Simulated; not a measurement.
# CH₈N₃OV: single points with varied inputs

Aim: run CH₈N₃OV under a spread of inputs, and see what each costs and gives.

The runs use an electronic-structure code, Gaussian basis; the settings change from run to run.

## (1) The relaxed structure

The geometry comes from an earlier relaxation with PBE0-D4 in a triple-zeta def2 set; it is a stationary point, not always the lowest conformer.

SMILES `C[O][V](=[NH])([NH2])[NH2]`, 14 atoms, charge 0, spin multiplicity 1.

Atoms are counted from 1 here; the program's logs count them from 0.

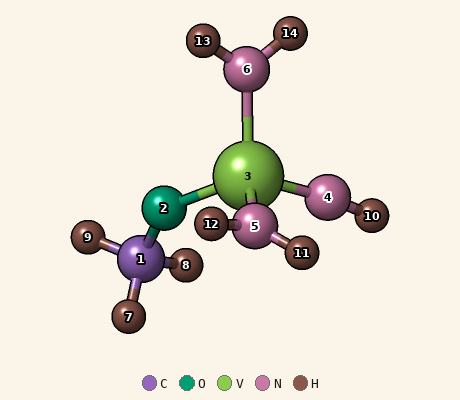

The geometry (carbon purple, oxygen teal, vanadium green, nitrogen pink, hydrogen brown); atoms are numbered from 1 in the order of the file.

## (2) PBE/def2-TZVPP

Set apart from the defaults: charge -1, multiplicity 2, atoms shaken by 0.08 Å, high accuracy.

in.yaml

```yaml
crystal:
  periodic: [false, false, false]
  atoms:
    - {symbol: C, position_ang: [-0.590381, 0.352368, 2.212348]}
    - {symbol: O, position_ang: [-0.136494, -0.297696, 1.100322]}
    - {symbol: V, position_ang: [0.283971, 0.015050, -0.418456]}
    - {symbol: N, position_ang: [0.456284, 1.595590, -1.022441]}
    - {symbol: N, position_ang: [-1.277750, -0.692386, -1.557438]}
    - {symbol: N, position_ang: [1.858450, -0.778580, -1.045130]}
    - {symbol: H, position_ang: [-1.665994, 0.254137, 2.348878]}
    - {symbol: H, position_ang: [-0.260732, 1.232326, 2.448975]}
    - {symbol: H, position_ang: [-0.274891, -0.166949, 3.283767]}
    - {symbol: H, position_ang: [0.468782, 2.449339, -0.871960]}
    - {symbol: H, position_ang: [-1.644025, -0.053282, -2.249642]}
    - {symbol: H, position_ang: [-1.585256, -1.465634, -1.493537]}
    - {symbol: H, position_ang: [1.902920, -1.714718, -0.927921]}
    - {symbol: H, position_ang: [2.572827, -0.343002, -1.545510]}
basis:
  gaussian: {orbitals: def2-TZVPP}
total_charge: -1
magnetization: {spin_polarized: true, initial_magnetization: 1}
hamiltonian: {xc: {name: PBE}}
accuracy: high
```

On the command line:

```console
$ dft run in.yaml --threads 4 --pin off --events-out ev --progress --plain --max-ram 11315MiB
```

Standard output:

```text
Functional definition: PBE
  name "PBE"
  cite "Perdew, Burke & Ernzerhof, Phys. Rev. Lett. 77, 3865 (1996) doi:10.1103/PhysRevLett.77.3865"
  parent pbe
  parameter kappa = 0.804
  parameter beta = 0.06672455060314922
  exchange = pbe_x(kappa = kappa, mu = beta*pi^2/3)
  correlation = pbe_c(beta = beta)
5949 factors; integrals over basis functions are off by at most 4.1e-8 eV
mean field evaluation 1: about -33329.2128 eV, gradient 9.0e1 eV
mean field evaluation 2: about -32902.0959 eV, gradient 3.5e2 eV
mean field evaluation 4: about -33299.9060 eV, gradient 1.5e2 eV
mean field evaluation 8: about -33359.6286 eV, gradient 2.8e0 eV
mean field evaluation 16: about -33359.6553 eV, gradient 3.1e-7 eV
mean field evaluation 32: about -33359.6371 eV, gradient 2.2e0 eV
mean field -33359.65528662 eV, -1225.9447197967 hartree, gradient 1.3e-8 eV, S^2 0.756522; 10 other end points of the search recorded, 0 dependent functions left out
reference -33359.65529393 eV, -1225.9447200653 hartree; 34, 33 occupied and 297, 298 virtual orbitals, 5949 factors
Total energy: -33359.65529393 eV, -1225.9447200653 hartree
```

It took 21 s on 4 threads of AMD EPYC 9R45, shared host; peak memory 3.8 GiB.

⟨S²⟩ 0.757.

## (3) B3LYP5/6-31G*

Options: a grid of angular degree 47.

in.yaml

```yaml
crystal:
  periodic: [false, false, false]
  atoms:
    - {symbol: C, position_ang: [-0.556936, 0.228720, 2.302487]}
    - {symbol: O, position_ang: [-0.132891, -0.391379, 1.132220]}
    - {symbol: V, position_ang: [0.194708, -0.029725, -0.559264]}
    - {symbol: N, position_ang: [0.343553, 1.543724, -0.870340]}
    - {symbol: N, position_ang: [-1.239835, -0.592816, -1.568763]}
    - {symbol: N, position_ang: [1.795013, -0.797234, -1.052303]}
    - {symbol: H, position_ang: [-1.649722, 0.190187, 2.382860]}
    - {symbol: H, position_ang: [-0.243795, 1.277930, 2.333963]}
    - {symbol: H, position_ang: [-0.128644, -0.287870, 3.168472]}
    - {symbol: H, position_ang: [0.392286, 2.552540, -0.907166]}
    - {symbol: H, position_ang: [-1.714128, -0.052372, -2.272669]}
    - {symbol: H, position_ang: [-1.577736, -1.544770, -1.543460]}
    - {symbol: H, position_ang: [1.960114, -1.791524, -0.978903]}
    - {symbol: H, position_ang: [2.545013, -0.334611, -1.538234]}
basis:
  gaussian: {orbitals: "6-31G*", final_grid: {core_spheres: 20, valence_spheres: 16, degree: 47}}
hamiltonian: {xc: {name: B3LYP5}}
```

Launched as before.

Standard output, shortened:

```text
Functional definition: B3LYP5
  name "B3LYP5"
  cite "Stephens, Devlin, Chabalowski & Frisch, J. Phys. Chem. 98, 11623 (1994) doi:10.1021/j100096a001"
  cite "Becke, Phys. Rev. A 38, 3098 (1988) doi:10.1103/PhysRevA.38.3098"
  cite "Lee, Yang & Parr, Phys. Rev. B 37, 785 (1988) doi:10.1103/PhysRevB.37.785"
  cite "Vosko, Wilk & Nusair, Can. J. Phys. 58, 1200 (1980) doi:10.1139/p80-159"
[...]
1324 factors; integrals over basis functions are off by at most 8.9e-4 eV
[...]
mean field -33365.90318243 eV, -1226.1743257330 hartree, gradient 1.4e-5 eV, S^2 0.000000; 0 other end points of the search recorded, 0 dependent functions left out
reference -33365.90353744 eV, -1226.1743387791 hartree; 33, 33 occupied and 94, 94 virtual orbitals, 1324 factors
Total energy: -33365.90353744 eV, -1226.1743387791 hartree
```

Wall time 1.3 s (4 threads of AMD EPYC 9R45, shared host).

## (4) B97/pcseg-2

This run has charge -1, multiplicity 2, atoms shaken by 0.15 Å, finite nuclei.

in.yaml

```yaml
crystal:
  periodic: [false, false, false]
  atoms:
    - {symbol: C, position_ang: [-0.536704, 0.272882, 2.428844]}
    - {symbol: O, position_ang: [0.016093, -0.060290, 1.133749]}
    - {symbol: V, position_ang: [0.443644, -0.132478, -0.513879]}
    - {symbol: N, position_ang: [0.405370, 1.530568, -0.713894]}
    - {symbol: N, position_ang: [-1.133452, -0.530156, -1.685400]}
    - {symbol: N, position_ang: [1.773483, -0.944717, -1.055445]}
    - {symbol: H, position_ang: [-1.803366, 0.160204, 2.483197]}
    - {symbol: H, position_ang: [-0.033488, 1.273639, 2.019075]}
    - {symbol: H, position_ang: [-0.410873, -0.272844, 2.769952]}
    - {symbol: H, position_ang: [0.259545, 2.357583, -0.605554]}
    - {symbol: H, position_ang: [-1.379356, -0.108987, -2.291472]}
    - {symbol: H, position_ang: [-1.610822, -1.552046, -1.708691]}
    - {symbol: H, position_ang: [2.099358, -1.870644, -1.146991]}
    - {symbol: H, position_ang: [2.419439, -0.597759, -1.710337]}
basis:
  gaussian: {orbitals: pcseg-2, nuclear_model: gaussian}
total_charge: -1
magnetization: {spin_polarized: true, initial_magnetization: 1}
hamiltonian: {xc: {name: B97}}
output: {forces: true}
```

Same command.

Standard output, shortened:

```text
Functional definition: B97
  name "B97"
  cite "Becke, J. Chem. Phys. 107, 8554 (1997) doi:10.1063/1.475007"
[...]
      + integral(e_c_pw_opposite_spin*poly(b97_u_opposite, cos0, cos1, cos2))
1723 factors; their error is unknown
[...]
mean field -33356.89573021 eV, -1225.8433079693 hartree, gradient 3.6e-5 eV, S^2 0.756956; 6 other end points of the search recorded, 0 dependent functions left out
[...]
reference -33356.89577810 eV, -1225.8433097293 hartree; 34, 33 occupied and 284, 285 virtual orbitals, 1723 factors
Total energy: -33356.89577810 eV, -1225.8433097293 hartree
Atom 0 at    -0.536704     0.272882     2.428844 Å, force   -14.209682    51.441577   -36.962712 eV/Å
Atom 1 at     0.016093    -0.060290     1.133749 Å, force    -1.159548    -3.553992     3.874787 eV/Å
Atom 2 at     0.443644    -0.132478    -0.513879 Å, force    -8.370707     4.980193    -1.018138 eV/Å
[...]
Atom 4 at    -1.133452    -0.530156    -1.685400 Å, force     6.010073   -16.301616    18.406947 eV/Å
Atom 5 at     1.773483    -0.944717    -1.055445 Å, force     7.029976    -4.019657    -2.369789 eV/Å
Atom 6 at    -1.803366     0.160204     2.483197 Å, force     2.379189     1.116309    -0.503913 eV/Å
Atom 7 at    -0.033488     1.273639     2.019075 Å, force    -1.431791    -0.623007     3.725184 eV/Å
Atom 8 at    -0.410873    -0.272844     2.769952 Å, force    13.838530   -49.983831    34.394609 eV/Å
Atom 9 at     0.259545     2.357583    -0.605554 Å, force    -2.321932    12.350523     1.805839 eV/Å
Atom 10 at    -1.379356    -0.108987    -2.291472 Å, force    -7.257006    12.583147   -18.068969 eV/Å
Atom 11 at    -1.610822    -1.552046    -1.708691 Å, force     1.403995     3.156061    -0.000520 eV/Å
Atom 12 at     2.099358    -1.870644    -1.146991 Å, force    -0.212830    -2.219207     0.708850 eV/Å
Atom 13 at     2.419439    -0.597759    -1.710337 Å, force     0.881184     1.775505    -1.038902 eV/Å
Dipole moment:     0.353290    -0.491718     0.207368 e Å
```

Run time: 14 s. Hardware: 4 threads of AMD EPYC 9R45, shared host; peak memory 1.6 GiB.

Largest force 64.918 eV/Å, ⟨S²⟩ 0.757.

## (5) wB97/6-31G

in.yaml

```yaml
crystal:
  periodic: [false, false, false]
  atoms:
    - {symbol: C, position_ang: [-0.556936, 0.228720, 2.302487]}
    - {symbol: O, position_ang: [-0.132891, -0.391379, 1.132220]}
    - {symbol: V, position_ang: [0.194708, -0.029725, -0.559264]}
    - {symbol: N, position_ang: [0.343553, 1.543724, -0.870340]}
    - {symbol: N, position_ang: [-1.239835, -0.592816, -1.568763]}
    - {symbol: N, position_ang: [1.795013, -0.797234, -1.052303]}
    - {symbol: H, position_ang: [-1.649722, 0.190187, 2.382860]}
    - {symbol: H, position_ang: [-0.243795, 1.277930, 2.333963]}
    - {symbol: H, position_ang: [-0.128644, -0.287870, 3.168472]}
    - {symbol: H, position_ang: [0.392286, 2.552540, -0.907166]}
    - {symbol: H, position_ang: [-1.714128, -0.052372, -2.272669]}
    - {symbol: H, position_ang: [-1.577736, -1.544770, -1.543460]}
    - {symbol: H, position_ang: [1.960114, -1.791524, -0.978903]}
    - {symbol: H, position_ang: [2.545013, -0.334611, -1.538234]}
basis:
  gaussian: {orbitals: 6-31G}
hamiltonian: {xc: {name: wB97}}
output: {forces: true}
```

Launched as before.

Standard output, shortened:

```text
Functional definition: wB97
  name "wB97"
  cite "Chai & Head-Gordon, J. Chem. Phys. 128, 084106 (2008) doi:10.1063/1.2834918"
  cite "Becke, J. Chem. Phys. 107, 8554 (1997) doi:10.1063/1.475007"
[...]
  # The coefficients of nought are those of the uniform gas.
[...]
      + integral(e_c_pw_opposite_spin*poly(b97_u_opposite, 1, cos1, cos2, cos3, cos4))
1253 factors; integrals over basis functions are off by at most 2.4e-4 eV
435 factors; integrals over basis functions are off by at most 2.4e-5 eV
[...]
mean field -33369.08776992 eV, -1226.2913571647 hartree, gradient 3.2e-5 eV, S^2 0.000000; 0 other end points of the search recorded, 0 dependent functions left out
[...]
reference -33369.08774777 eV, -1226.2913563504 hartree; 33, 33 occupied and 57, 57 virtual orbitals, 1253 factors
Total energy: -33369.08774777 eV, -1226.2913563504 hartree
[...]
Atom 4 at    -1.239835    -0.592816    -1.568763 Å, force     0.140237    -0.028255    -0.015212 eV/Å
Atom 5 at     1.795013    -0.797234    -1.052303 Å, force    -0.162086    -0.000308    -0.104567 eV/Å
Atom 6 at    -1.649722     0.190187     2.382860 Å, force    -0.055029     0.005591     0.024014 eV/Å
Atom 7 at    -0.243795     1.277930     2.333963 Å, force     0.033535     0.094535    -0.015508 eV/Å
Atom 8 at    -0.128644    -0.287870     3.168472 Å, force    -0.002426     0.007967     0.056223 eV/Å
Atom 9 at     0.392286     2.552540    -0.907166 Å, force     0.029029     0.086667    -0.080883 eV/Å
Atom 10 at    -1.714128    -0.052372    -2.272669 Å, force    -0.055394     0.217771    -0.109548 eV/Å
Atom 11 at    -1.577736    -1.544770    -1.543460 Å, force    -0.040266    -0.205462     0.113949 eV/Å
Atom 12 at     1.960114    -1.791524    -0.978903 Å, force    -0.026872    -0.205212     0.124559 eV/Å
Atom 13 at     2.545013    -0.334611    -1.538234 Å, force     0.125929     0.212099    -0.054914 eV/Å
Dipole moment:    -0.069661     0.109797    -0.052115 e Å
```

Run time: 1.9 s. Hardware: 4 threads of AMD EPYC 9R45, shared host.

Largest force 1.309 eV/Å, dipole 0.67 D.

## (6) r2SCANh/6-31G*

Options: a point charge of 0.50 e beside it, D3(BJ) dispersion, the search for lower states set to off.

in.yaml, as its differences from that of step 5:

```diff
@@ -18,4 +18,5 @@
 basis:
-  gaussian: {orbitals: 6-31G}
-hamiltonian: {xc: {name: wB97}}
+  gaussian: {orbitals: "6-31G*", point_charges: [{charge: 0.50, position_ang: [6.000, 0.098, -0.244]}]}
+hamiltonian: {xc: {name: r2SCANh}, dispersion: d3bj}
+scf: {lower_state_search: off}
 output: {forces: true}
```

The command is unchanged.

Standard output, shortened:

```text
Warning: the engine holds no damping parameters fitted to this dispersion correction and functional, so the run takes those fitted to r2scanh beside the three-body term, which d3bj leaves out (hamiltonian.dispersion, under Limitations)
Functional definition: r2SCANh
  name "r2SCANh"
  cite "Bursch, Neugebauer, Ehlert & Grimme, J. Chem. Phys. 156, 134105 (2022) doi:10.1063/5.0086040"
  cite "Furness, Kaplan, Ning, Perdew & Sun, J. Phys. Chem. Lett. 11, 8208 (2020) doi:10.1021/acs.jpclett.0c02405"
  cite "Furness, Kaplan, Ning, Perdew & Sun, J. Phys. Chem. Lett. 11, 9248 (2020) doi:10.1021/acs.jpclett.0c03077"
  parent r2scan
[...]
1324 factors; integrals over basis functions are off by at most 8.9e-4 eV
[...]
mean field -33366.45874000 eV, -1226.1947420971 hartree, gradient 2.9e-6 eV, S^2 0.000000; 0 other end points of the search recorded, 0 dependent functions left out
[...]
reference -33366.45876838 eV, -1226.1947431401 hartree; 33, 33 occupied and 94, 94 virtual orbitals, 1324 factors
[...]
Atom 4 at    -1.239835    -0.592816    -1.568763 Å, force     0.283575     0.089799     0.176788 eV/Å
Atom 5 at     1.795013    -0.797234    -1.052303 Å, force     0.248793    -0.004131     0.171617 eV/Å
Atom 6 at    -1.649722     0.190187     2.382860 Å, force    -0.032511    -0.014444    -0.010751 eV/Å
Atom 7 at    -0.243795     1.277930     2.333963 Å, force     0.022129     0.059533    -0.031122 eV/Å
Atom 8 at    -0.128644    -0.287870     3.168472 Å, force     0.016673    -0.041043     0.024374 eV/Å
Atom 9 at     0.392286     2.552540    -0.907166 Å, force    -0.047037     0.211313    -0.020412 eV/Å
Atom 10 at    -1.714128    -0.052372    -2.272669 Å, force    -0.102887     0.098668    -0.141389 eV/Å
Atom 11 at    -1.577736    -1.544770    -1.543460 Å, force    -0.094384    -0.170843     0.003299 eV/Å
Atom 12 at     1.960114    -1.791524    -0.978903 Å, force     0.004195    -0.188752    -0.050888 eV/Å
Atom 13 at     2.545013    -0.334611    -1.538234 Å, force     0.028986     0.040834    -0.207346 eV/Å
Dipole moment:    -0.203686     0.045034    -0.034311 e Å
Checks for a lower state left out: stability, starts, cluster_reference, orbital_swaps, neighbouring_geometries, increment
```

Run time: 1.4 s. Hardware: 4 threads of AMD EPYC 9R45, shared host.

Largest force 0.471 eV/Å, dipole 1.02 D.

(Continued in part 2 of 2.)
